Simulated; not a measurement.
Single-point calculation of CH$_{2}$NSi (charge −1)

CH$_{2}$NSi, charge −1, computed with RKS PBE0-D4/def2-TZVPPD.

The geometry comes from this level: PBE0-D4/def2-TZVPD.

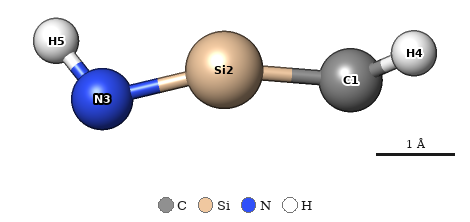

Figure 1. The input geometry (ball-and-stick view, seen at an oblique angle; atoms are numbered from 1 in the order of the input).

**The input**
```yaml
crystal:
  periodic: [false, false, false]
  atoms:
    - {symbol: C, position_ang: [-0.923161, 0.559227, -0.309919]}
    - {symbol: Si, position_ang: [0.627425, 0.212802, 0.175197]}
    - {symbol: N, position_ang: [1.826961, -0.629046, 0.899236]}
    - {symbol: H, position_ang: [-1.266188, 1.174708, -1.136948]}
    - {symbol: H, position_ang: [2.379520, -0.106720, 1.570408]}
basis:
  gaussian: {orbitals: "def2-TZVPPD.json"}
total_charge: -1
hamiltonian: {xc: pbe0, dispersion: d4}
output: {orbitals: {seedname: orbitals}}
```

Machine: 2 threads of Arm Neoverse V1, 95 GiB of memory available, shared host.

Run as:
```bash
dft run in.yaml --threads 2 --pin off --events-out ev --progress --plain --max-ram 4352MiB
```

**The program's output**
```
Functional definition: PBE0
  name "PBE0"
  cite "Adamo & Barone, J. Chem. Phys. 110, 6158 (1999) doi:10.1063/1.478522"
  cite "Perdew, Burke & Ernzerhof, Phys. Rev. Lett. 77, 3865 (1996) doi:10.1103/PhysRevLett.77.3865"
  parent pbe
  parameter a = 0.25
  parameter kappa = 0.804
  parameter beta = 0.06672455060314922
  exchange = (1 - a)*pbe_x(kappa = kappa, mu = beta*pi^2/3) + a*exact_x
  correlation = pbe_c(beta = beta)
793 factors; their error is unknown
mean field evaluation 1: about -10421.8790 eV, gradient 5.4e1 eV
mean field evaluation 2: about -10395.7444 eV, gradient 9.5e1 eV
mean field evaluation 4: about -10429.0990 eV, gradient 1.2e1 eV
mean field evaluation 8: about -10429.3855 eV, gradient 2.1e-1 eV
mean field evaluation 16: about -10429.4089 eV, gradient 1.3e-4 eV
mean field -10429.40891726 eV, -383.2737084021 hartree, gradient 4.0e-5 eV, S^2 0.000000; 0 other end points of the search recorded, 0 dependent functions left out
reference -10429.40895044 eV, -383.2737096214 hartree; 15, 15 occupied and 141, 141 virtual orbitals, 793 factors
Total energy: -10429.49669867 eV, -383.2769343094 hartree
```

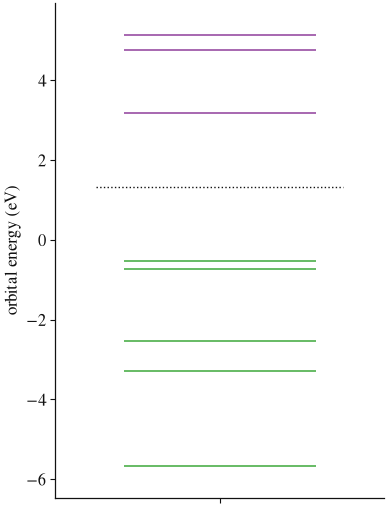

Figure 2. Orbital energies near the frontier; the dotted line parts filled from empty levels, and levels within 0.02 eV of each other stand side by side. Highest filled −0.52 eV, lowest empty 3.18 eV, 3.70 eV apart.

**Results in brief**

| quantity | value |
| --- | --- |
| outcome | converged |
| total energy | −10429.4967 eV |
| mean-field energy | −10429.4090 eV |
| dispersion energy | −0.0877 eV |
| SCF solution under orbital rotations | stable |
| HOMO | −0.52 eV |
| LUMO | 3.18 eV |
| wall time | 1.9 s (CPU time 3.6 s) |
| peak memory | 0.25 GiB |
